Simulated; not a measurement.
# Run report: CuMo₇Te₁₆ (charge −1), geometry relaxation (part 1 of 3)

System: CuMo₇Te₁₆ (defect cell, 24 atoms in the cell, total charge −1).
Method: DFT PBE+D3(BJ), scalar-relativistic, plane waves, PAW, spin-polarised.

The structure derives from a Materials Project entry. It belongs to a series of runs on one base structure; here: Cu on a Mo site (d), charge -1, atoms relaxed at the host's cell, started again with a moment of 2 μB.

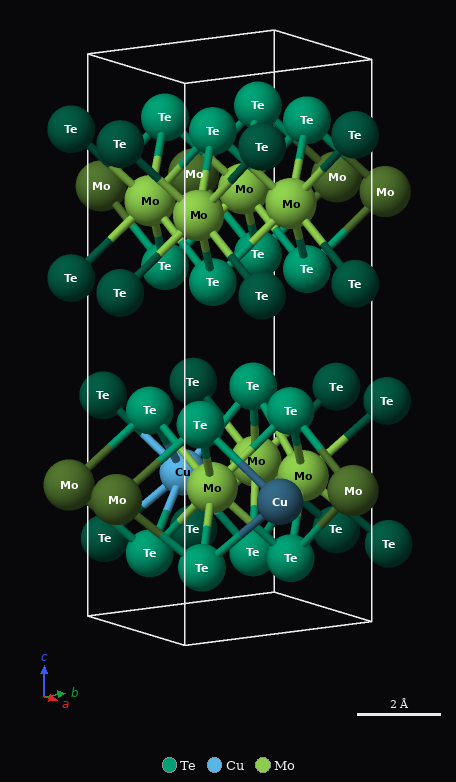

Figure 1. The structure as given in the input (ball-and-stick view of the cell of the calculation, seen slightly off an axis; neighbours outside the cell are drawn fainter). An atom can appear more than once, as a periodic image.

### Input
```yaml
crystal:
  lattice:
    - [3.4969713992, 6.056932136, 0.0]
    - [3.4969713992, -6.056932136, 0.0]
    - [0.0, 0.0, -13.7021675325]
  atoms:
    - { symbol: Te, position: [0.1648804888, 0.3277856666, 0.8817669046] }
    - { symbol: Te, position: [0.1624991145, 0.8270326988, 0.8818489796] }
    - { symbol: Te, position: [0.6634674147, 0.3247157519, 0.8839293407] }
    - { symbol: Te, position: [0.6666475857, 0.8271622577, 0.8819339406] }
    - { symbol: Te, position: [0.3520619331, 0.7030760395, 0.3970646258] }
    - { symbol: Te, position: [0.3164244723, 0.167780689, 0.375193085] }
    - { symbol: Te, position: [0.8285018416, 0.6552099771, 0.3802423533] }
    - { symbol: Te, position: [0.8447241799, 0.1640270535, 0.3775338538] }
    - { symbol: Te, position: [0.3526748688, 0.702796197, 0.1017053349] }
    - { symbol: Te, position: [0.3214084015, 0.1644561301, 0.1213211476] }
    - { symbol: Te, position: [0.8287019962, 0.655221447, 0.1184883149] }
    - { symbol: Te, position: [0.8531632195, 0.1674517366, 0.1234622821] }
    - { symbol: Te, position: [0.1649075004, 0.3277642885, 0.6171510525] }
    - { symbol: Te, position: [0.162613354, 0.8271655581, 0.6169941507] }
    - { symbol: Te, position: [0.6633046373, 0.3247338518, 0.6149927283] }
    - { symbol: Te, position: [0.6665832376, 0.8269930282, 0.6170681272] }
    - { symbol: Cu, position: [0.2028177668, 0.4041606884, 0.249329309], spin: 2.0 }
    - { symbol: Mo, position: [0.1644276713, 0.814859246, 0.2495204232] }
    - { symbol: Mo, position: [0.6622847976, 0.3222168342, 0.2493678923] }
    - { symbol: Mo, position: [0.6522897233, 0.8147090008, 0.2492126419] }
    - { symbol: Mo, position: [0.3320419045, 0.6620157592, 0.749458728] }
    - { symbol: Mo, position: [0.3319834541, 0.1607778971, 0.749484169] }
    - { symbol: Mo, position: [0.8292857047, 0.6565290595, 0.7494512607] }
    - { symbol: Mo, position: [0.830814257, 0.1607354429, 0.7494138923] }
  host:
    lattice:
      - [3.4969713992, 0.0, 0.0]
      - [-1.7484856996, 3.028466068, 0.0]
      - [0.0, 0.0, 13.7021675325]
    atoms:
      - { symbol: Te, position: [0.3333333333, 0.6666666667, 0.1173720661] }
      - { symbol: Te, position: [0.6666666667, 0.3333333333, 0.6174164537] }
      - { symbol: Te, position: [0.6666666667, 0.3333333333, 0.8826279339] }
      - { symbol: Te, position: [0.3333333333, 0.6666666667, 0.3825835463] }
      - { symbol: Mo, position: [0.3333333333, 0.6666666667, 0.7500222449] }
      - { symbol: Mo, position: [0.6666666667, 0.3333333333, 0.2499777551] }
total_charge: -1
basis:
  ecutwfc: 420
  xc_grid: 2
kpoints:
  mp_grid: { grid: [3, 3, 2], shift: [0.0, 0.0, 0.5] }
hamiltonian:
  xc: pbe
  dispersion: d3bj
scf:
  occupations: { method: gaussian, width: 0.01 }
output:
  forces: true
  stress: false
  eigenvalues: true
  populations: true
  charged_corrections:
    defect_position: [0.16666667, 0.33333333, 0.24997776]
    epsilon: [[22.4657, 0.0, 0.0], [0.0, 22.4657, 0.0], [0.0, 0.0, 13.2062]]
  write_density: true
  write_potential: true
  elf: true
  volumetric_format: npy
magnetization:
  spin_polarized: true
relax:
  adjacent_minimum: "off"
  f_tol: 0.025
  max_steps: 45
```

Machine: 4 threads of Intel Xeon (Granite Rapids), 32 GiB of memory available, shared host.

Run as:
```bash
dft run input.yaml --threads 4 --pin off --max-ram 10240MiB --backend cpu --events-out ev --progress --plain --runs-dir out
```

### The program's output
```
Engine: dft, x86_64-unknown-linux-gnu
Pseudopotentials: kind: paw
Pseudopotential: Te, paw, valence charge 16, recommended cutoff 420 eV (normal), Te.paw
Pseudopotential: Cu, paw, valence charge 19, recommended cutoff 420 eV (normal), Cu.paw
Pseudopotential: Mo, paw, valence charge 14, recommended cutoff 420 eV (normal), Mo.paw
Functional definition: PBE
  parameter kappa = 0.804
  parameter beta = 0.06672455060314922
  exchange = pbe_x(kappa = kappa, mu = beta*pi^2/3)
  correlation = pbe_c(beta = beta)
Crystal: 24 atoms, lattice volume = 580.449 Å³
Basis set: ecut = 420 eV, 11367 PW (Γ), exchange–correlation on 96×96×192 points (8 copies of the dense FFT grid, shifted against one another)
Bands: 226, of which v1, the nominal top of the filled ones, is band 187 counted from 1 (186 counted from 0)
Symmetry: 1 space group operations
Space group: P1 (ITA 1), of the structure as read, at distance tolerance 8.3e-5 Å
Magnetic group: BNS 1.1 (UNI 1), of the structure as read, at distance tolerance 8.3e-5 Å
k-points: 9 of 18 (time reversal used)
Non-local potential: Te, projectors of the file, l = 0: 2, l = 1: 2, l = 2: 2, l = 3: 2
Non-local potential: Cu, projectors of the file, l = 0: 3, l = 1: 2, l = 2: 3, l = 3: 1
Non-local potential: Mo, projectors of the file, l = 0: 3, l = 1: 2, l = 2: 2, l = 3: 1
PAW form: soft (Blöchl's): semilocal exchange-correlation on the pseudo side does not see the compensation charge
PAW one-centre angular grid: Te, 590 points (default); XC on 64 Gauss nodes
PAW one-centre angular grid: Cu, 590 points (default); XC on 64 Gauss nodes
PAW one-centre angular grid: Mo, 590 points (default); XC on 64 Gauss nodes
Initial density: superposition of atomic densities (chi_scale 0.1, normalization cell)
Starting moments: Σ|m| = 2 μB on 1 of 24 sites
Initial wavefunctions: pseudopotential atomic-orbital guess
Functional: x = pbe(κ = 0.804, μ = 0.2195149727645171), c = pbe(β = 0.06672455060314922)
SCF iter   1: F=—  HF=-153008.156572 eV  |F-HF|=—  |Δ(HF+E_count)|=         —  Δρ=1.03e-1 (↑6.91e-2 ↓1.03e-1)  dr2=1.68e2  dr2_m=1.66e0  M=3.004 μB ∫|m|=3.389 μB  β_m=1.00  ethr=3.10e-3  ⟨swp⟩=6.0  Hψ=14674  notcnv=0  defer=45
preconditioner: auto → Resta (q_TF=auto, 2.536 Å⁻¹)  ε∞=7.1  [insulator: Δε(μ)=0.039 eV  Ē_g=7.665 eV  σ=0.010 eV  W_gap=0.74  n_scr=160 (ndim 8)  ℏωp=18.9 eV  f_vac=0.002  D(μ)=19.96/eV (n_scr^D=148)  ε∞_Penn≈7.1]
spin=Collinear: Resta preconditioning applied to the charge; magnetization (m = ρ↑ − ρ↓) channel mixes plain (no charge-response kernel on spin).
SCF iter   2: F=—  HF=-153012.596102 eV  |F-HF|=—  |Δ(HF+E_count)|=    4.44e0  Δρ=1.05e-1 (↑2.15e-2 ↓1.05e-1)  dr2=4.19e1  dr2_m=1.72e1  M=0.220 μB ∫|m|=0.375 μB  β_m=0.30  ethr=3.10e-3  ⟨swp⟩=4.0  Hψ=12725  notcnv=0  defer=603
SCF iter   3: F=—  HF=-153001.421285 eV  |F-HF|=—  |Δ(HF+E_count)|=    1.12e1  Δρ=6.06e-2 (↑2.08e-2 ↓6.06e-2)  dr2=1.27e1  dr2_m=7.84e0  M=0.024 μB ∫|m|=0.289 μB  β_m=0.30  ethr=3.10e-3  ⟨swp⟩=3.0  Hψ=9228  notcnv=0  defer=614
SCF iter   4: F=—  HF=-153000.279042 eV  |F-HF|=—  |Δ(HF+E_count)|=    1.14e0  Δρ=4.02e-2 (↑4.02e-2 ↓6.69e-3)  dr2=7.64e0  dr2_m=2.22e0  M=0.444 μB ∫|m|=0.727 μB  β_m=0.30  ethr=3.10e-3  ⟨swp⟩=3.2  Hψ=8623  notcnv=0  defer=588
SCF iter   5: F=—  HF=-153001.564770 eV  |F-HF|=—  |Δ(HF+E_count)|=    1.29e0  Δρ=4.57e-2 (↑4.88e-3 ↓4.57e-2)  dr2=9.34e0  dr2_m=2.54e0  M=0.000 μB ∫|m|=0.198 μB  β_m=0.30  ethr=2.04e-3  ⟨swp⟩=3.2  Hψ=9435  notcnv=0  defer=603
SCF iter   6: F=—  HF=-152999.661727 eV  |F-HF|=—  |Δ(HF+E_count)|=    1.90e0  Δρ=2.32e-2 (↑6.75e-3 ↓2.32e-2)  dr2=1.42e0  dr2_m=1.17e0  M=0.000 μB ∫|m|=0.203 μB  β_m=0.30  ethr=2.04e-3  ⟨swp⟩=2.2  Hψ=7883  notcnv=0  defer=610
SCF iter   7: F=—  HF=-152999.537582 eV  |F-HF|=—  |Δ(HF+E_count)|=   1.24e-1  Δρ=1.32e-2 (↑7.79e-3 ↓1.32e-2)  dr2=2.04e-1  dr2_m=5.81e-1  M=0.000 μB ∫|m|=0.185 μB  β_m=0.30  ethr=3.79e-4  ⟨swp⟩=2.0  Hψ=5510  notcnv=0  defer=610
SCF iter   8: F=—  HF=-152999.557125 eV  |F-HF|=—  |Δ(HF+E_count)|=   1.95e-2  Δρ=1.04e-2 (↑4.99e-3 ↓1.04e-2)  dr2=1.45e-1  dr2_m=3.14e-1  M=0.000 μB ∫|m|=0.149 μB  β_m=0.30  ethr=5.46e-5  ⟨swp⟩=2.1  Hψ=6908  notcnv=0  defer=610
Mixer restart at iter 8: flushing history
spin-set hold released at iteration 8 (site moments contracting): the magnetisation degrees of freedom join the quasi-Newton model from the next iteration; the mixer history was flushed
SCF iter   9: F=—  HF=-152999.553648 eV  |F-HF|=—  |Δ(HF+E_count)|=   3.48e-3  Δρ=7.16e-3 (↑7.16e-3 ↓3.86e-3)  dr2=4.72e-2  dr2_m=1.60e-1  M=0.000 μB ∫|m|=0.133 μB  β_m=0.42  ethr=3.87e-5  ⟨swp⟩=3.3  Hψ=7004  notcnv=0  defer=610
SCF iter  10: F=—  HF=-152999.566402 eV  |F-HF|=—  |Δ(HF+E_count)|=   1.28e-2  Δρ=5.07e-3 (↑2.35e-3 ↓5.07e-3)  dr2=3.96e-2  dr2_m=7.25e-2  M=0.000 μB ∫|m|=0.092 μB  β_m=0.60  ethr=1.26e-5  ⟨swp⟩=2.8  Hψ=8160  notcnv=0  defer=610
SCF iter  11: F=—  HF=-152999.569335 eV  |F-HF|=—  |Δ(HF+E_count)|=   2.93e-3  Δρ=4.11e-4 (↑4.11e-4 ↓3.79e-4)  dr2=9.16e-3  dr2_m=7.06e-5  M=0.000 μB ∫|m|=0.028 μB  β_m=0.51  ethr=1.06e-5  ⟨swp⟩=3.2  Hψ=6995  notcnv=0  defer=610
SCF iter  12: F=—  HF=-152999.569260 eV  |F-HF|=—  |Δ(HF+E_count)|=   7.46e-5  Δρ=2.55e-4 (↑2.55e-4 ↓1.76e-4)  dr2=1.20e-3  dr2_m=2.75e-5  M=-0.000 μB ∫|m|=0.025 μB  β_m=0.60  ethr=2.45e-6  ⟨swp⟩=2.1  Hψ=4426  notcnv=0  defer=610
SCF iter  13: F=—  HF=-152999.569264 eV  |F-HF|=—  |Δ(HF+E_count)|=   3.94e-6  Δρ=1.03e-4 (↑8.54e-5 ↓1.03e-4)  dr2=4.28e-4  dr2_m=8.15e-6  M=-0.000 μB ∫|m|=0.017 μB  β_m=0.58  ethr=3.20e-7  ⟨swp⟩=2.0  Hψ=4524  notcnv=0  defer=610
SCF iter  14: F=—  HF=-152999.569284 eV  |F-HF|=—  |Δ(HF+E_count)|=   1.95e-5  Δρ=9.34e-5 (↑9.34e-5 ↓6.97e-5)  dr2=2.16e-4  dr2_m=4.94e-6  M=-0.000 μB ∫|m|=0.012 μB  β_m=0.61  ethr=1.14e-7  ⟨swp⟩=2.0  Hψ=4576  notcnv=0  defer=610
SCF iter  15: F=—  HF=-152999.569294 eV  |F-HF|=—  |Δ(HF+E_count)|=   9.69e-6  Δρ=7.55e-5 (↑7.55e-5 ↓6.10e-5)  dr2=1.34e-4  dr2_m=1.87e-6  M=-0.000 μB ∫|m|=0.010 μB  β_m=0.65  ethr=5.77e-8  ⟨swp⟩=2.0  Hψ=4344  notcnv=0  defer=610
SCF iter  16: F=—  HF=-152999.569296 eV  |F-HF|=—  |Δ(HF+E_count)|=   2.18e-6  Δρ=4.98e-5 (↑3.84e-5 ↓4.98e-5)  dr2=4.54e-5  dr2_m=9.28e-7  M=-0.000 μB ∫|m|=0.007 μB  β_m=0.70  ethr=3.59e-8  ⟨swp⟩=2.0  Hψ=4186  notcnv=0  defer=610
SCF iter  17: F=—  HF=-152999.569300 eV  |F-HF|=—  |Δ(HF+E_count)|=   3.79e-6  Δρ=3.01e-5 (↑3.01e-5 ↓2.83e-5)  dr2=5.34e-5  dr2_m=3.26e-7  M=-0.000 μB ∫|m|=0.004 μB  β_m=0.52  ethr=1.21e-8  ⟨swp⟩=2.0  Hψ=4519  notcnv=0  defer=610
SCF iter  18: F=—  HF=-152999.569297 eV  |F-HF|=—  |Δ(HF+E_count)|=   3.06e-6  Δρ=1.64e-5 (↑1.46e-5 ↓1.64e-5)  dr2=3.78e-6  dr2_m=1.88e-7  M=-0.000 μB ∫|m|=0.003 μB  β_m=0.66  ethr=4.18e-9  ⟨swp⟩=16.1  Hψ=36845  notcnv=0
SCF iter  19: F=—  HF=-152999.569297 eV  |F-HF|=—  |Δ(HF+E_count)|=   2.27e-7  Δρ=6.36e-6 (↑5.52e-6 ↓6.36e-6)  dr2=3.27e-7  dr2_m=1.26e-7  M=-0.000 μB ∫|m|=0.003 μB  β_m=0.83  ethr=1.01e-9  ⟨swp⟩=10.0  Hψ=26048  notcnv=0
SCF iter  20: F=-152999.569296 eV  HF=-152999.569297 eV  |F-HF|=1.21e-6  |Δ(HF+E_count)|=   4.47e-7  Δρ=6.63e-6 (↑3.89e-6 ↓6.63e-6)  dr2=1.30e-6  dr2_m=4.54e-8  M=-0.000 μB ∫|m|=0.002 μB  ethr=8.74e-11  ⟨swp⟩=8.2  Hψ=23201  notcnv=0
WARN: the starting moments were not kept: the SCF closed with an absolute magnetisation of 1.5e-3 μB, where they sum to 2 μB in size (1 site). That is at most 0.1 of that sum. Measured as dr2_m measures the in/out step, that magnetisation stands 1.3e-7 eV from none, at or under the dr2_threshold of 1.6e-5 eV: it is no larger than a step whose dr2_m would equal this threshold. The system may hold no moment; this SCF shows only that its start led to no more than that. To try another start: raise the starting moments (crystal.atoms[].spin, magnetization.per_species, magnetization.initial_magnetization, or on a non-collinear deck that types none of these the spinor_matrix: blocks that start its atoms; where the total moment is fixed, keep their sum and leave initial_magnetization as it is; typed ones take the place of any that the run laid by itself, positive ones on a crystal's lanthanoids without a Hubbard term where scf.initial_density.shell_occupations: [] is typed) or, if the notice of its spin-set hold's release reads "site moments contracting" or "site moments show no strong build", lengthen the hold (scf.mixing.spin_hold: { on: { confirm: 4 } }). Each may lead to a state that holds a moment. A second SCF, from the converged charge density, with the starting moments and any scf.initial_density.shell_occupations laid on it anew, would have followed, and was not run: the deck does not ask for one (magnetization.retry_lost_moments is false, the default). To let it run, set magnetization.retry_lost_moments: true and run the deck again, where that key's refused combinations let it; where memory then withholds it, that run's warning says so.
SCF 1 converged in 20 iterations: F = -152999.569296 eV  dr2 = 1.30e-6
  greatest PAW one-centre occupation: 1.000 electrons in one spin orbital (limit 2), on the Cu atom at site 16 (counted from 0), in its partial waves of l = 0
relax step   1: F+E_penalty+E_count = -152999.56929597 eV  Δ(F+E_penalty+E_count) = +0.000e0 eV  max|allowed force component| = 1.127e-2 eV/Å  Δτ_max = 0.0000 Å  (20 SCF iters, dr2 threshold 1.56e-5 eV, accepted)
Initial density: handed on by an earlier stage of this run
Starting moments: Σ|m| = 2 μB on 1 of 24 sites; this step starts from the density that it was given
Initial wavefunctions: those handed on with the density
iter 1 solved again at ethr=3.47e-10 eV; its pass at ethr=3.10e-3 eV (dr2=1.30e-6 eV) is discarded
SCF iter   1: F=—  HF=-152999.569297 eV  |F-HF|=—  |Δ(HF+E_count)|=         —  Δρ=6.62e-6 (↑3.88e-6 ↓6.62e-6)  dr2=1.30e-6  dr2_m=4.54e-8  M=-0.000 μB ∫|m|=0.002 μB  β_m=0.30  ethr=3.47e-10  ⟨swp⟩=1.0  Hψ=9504  notcnv=0
preconditioner: auto → Resta (q_TF=auto, 2.536 Å⁻¹)  ε∞=7.4  [insulator: Δε(μ)=0.094 eV  Ē_g=7.490 eV  σ=0.010 eV  W_gap=1.00  n_scr=160 (ndim 8)  ℏωp=18.9 eV  f_vac=0.007  D(μ)=0.00/eV (n_scr^D=0)  ε∞_Penn≈7.4]
spin=Collinear: Resta preconditioning applied to the charge; magnetization (m = ρ↑ − ρ↓) channel mixes plain (no charge-response kernel on spin).
iter 2 did not close the SCF: its close was put off for a magnetic moment that had not settled (scf_convergence_deferred on its scf_iter line)
SCF iter   2: F=-152999.569297 eV  HF=-152999.569297 eV  |F-HF|=4.86e-8  |Δ(HF+E_count)|=   7.71e-8  Δρ=3.85e-6 (↑3.85e-6 ↓1.80e-6)  dr2=7.82e-8  dr2_m=3.49e-8  M=-0.000 μB ∫|m|=0.001 μB  β_m=0.29  ethr=2.67e-11  ⟨swp⟩=6.2  Hψ=23489  notcnv=0
iter 3 did not close the SCF: its close was put off for a magnetic moment that had not settled (scf_convergence_deferred on its scf_iter line)
SCF iter   3: F=-152999.569297 eV  HF=-152999.569297 eV  |F-HF|=1.82e-8  |Δ(HF+E_count)|=   6.00e-9  Δρ=2.77e-6 (↑2.01e-6 ↓2.77e-6)  dr2=1.59e-8  dr2_m=2.84e-8  M=-0.000 μB ∫|m|=0.001 μB  β_m=0.44  ethr=2.09e-11  ⟨swp⟩=5.4  Hψ=20075  notcnv=0
iter 4 did not close the SCF: its close was put off for a magnetic moment that had not settled (scf_convergence_deferred on its scf_iter line)
SCF iter   4: F=-152999.569297 eV  HF=-152999.569297 eV  |F-HF|=1.19e-8  |Δ(HF+E_count)|=   1.98e-8  Δρ=2.16e-6 (↑2.16e-6 ↓1.73e-6)  dr2=9.56e-9  dr2_m=1.91e-8  M=-0.000 μB ∫|m|=0.001 μB  β_m=0.72  ethr=4.25e-12  ⟨swp⟩=5.0  Hψ=20625  notcnv=0
iter 5 did not close the SCF: its close was put off for a magnetic moment that had not settled (scf_convergence_deferred on its scf_iter line)
SCF iter   5: F=-152999.569297 eV  HF=-152999.569297 eV  |F-HF|=1.24e-8  |Δ(HF+E_count)|=   4.11e-8  Δρ=8.36e-7 (↑8.36e-7 ↓6.02e-7)  dr2=1.44e-8  dr2_m=1.55e-9  M=-0.000 μB ∫|m|=0.000 μB  β_m=0.77  ethr=2.56e-12  ⟨swp⟩=6.0  Hψ=22288  notcnv=0
iter 6 did not close the SCF: its close was put off for a magnetic moment that had not settled (scf_convergence_deferred on its scf_iter line)
SCF iter   6: F=-152999.569297 eV  HF=-152999.569297 eV  |F-HF|=2.26e-8  |Δ(HF+E_count)|=   2.76e-9  Δρ=8.14e-7 (↑6.57e-7 ↓8.14e-7)  dr2=2.39e-8  dr2_m=6.43e-10  M=-0.000 μB ∫|m|=0.000 μB  β_m=0.67  ethr=2.56e-12  ⟨swp⟩=5.1  Hψ=19858  notcnv=0
SCF iter   7: F=-152999.569297 eV  HF=-152999.569297 eV  |F-HF|=5.47e-9  |Δ(HF+E_count)|=  3.78e-10  Δρ=4.06e-7 (↑3.10e-7 ↓4.06e-7)  dr2=5.83e-9  dr2_m=2.21e-10  M=-0.000 μB ∫|m|=0.000 μB  ethr=2.56e-12  ⟨swp⟩=5.0  Hψ=19594  notcnv=0
the starting moments were not kept: the SCF closed with an absolute magnetisation of 1.0e-4 μB, where they sum to 2 μB in size (1 site). That is at most 0.1 of that sum. Measured as dr2_m measures the in/out step, that magnetisation stands 7.3e-10 eV from none, at or under the dr2_threshold of 1.0e-7 eV: it is no larger than a step whose dr2_m would equal this threshold.
SCF 2 converged in 7 iterations: F = -152999.569297 eV  dr2 = 5.83e-9
relax step   2: F+E_penalty+E_count = -152999.56929717 eV  Δ(F+E_penalty+E_count) = -1.199e-6 eV  max|allowed force component| = 1.135e-2 eV/Å  Δτ_max = 0.0000 Å  (7 SCF iters, accepted)
```

The PBE+D3(BJ) relaxation behind this (24 atoms in its input) took 3.5 min (wall time) on 4 threads of Intel Xeon 6975P-C (Granite Rapids). The machine was shared, and the program was a development build.
